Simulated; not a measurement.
# Magnetic order in a calculation of CoC₄N₆

CoC₄N₆ in the orthorhombic space group Pnnm. Collinear spins, PBEsol+U. Red arrows stand for moments up, blue ones for moments down; the arrows' direction in space is only a way to draw them. Other atoms are drawn small. Thin lines mark a cell that repeats in the calculation.

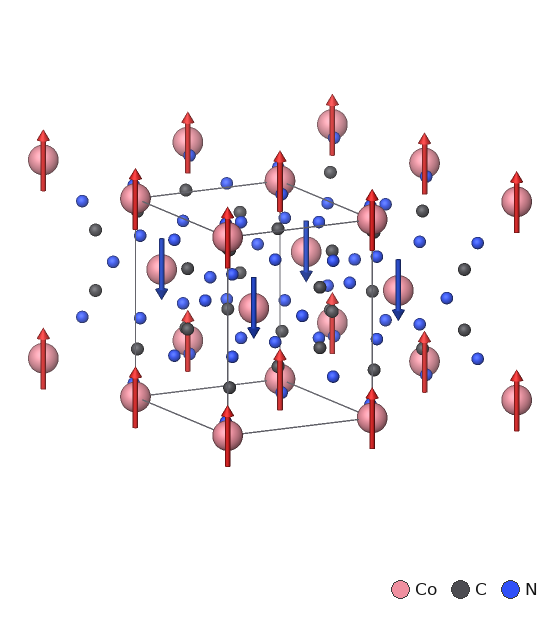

The Co atoms carry 2.56 μB each, as the program attributes them to the atoms. Counted once each, as many moments point up as down, so the order is antiferromagnetic; the picture shows some atoms more than once. Seen from any one Co atom, all eight Co at 5.92 Å are antiparallel; both Co at 5.97 Å are parallel. One run doesn't tell whether another order has a lower energy.

Cost of the run (SCF, PBEsol+U, spin-polarised, CoC4N6, 22 atoms, k-mesh 6×6×4, cutoff 420 eV): 35 s of wall time on 16 threads of Arm Neoverse V1, shared host.
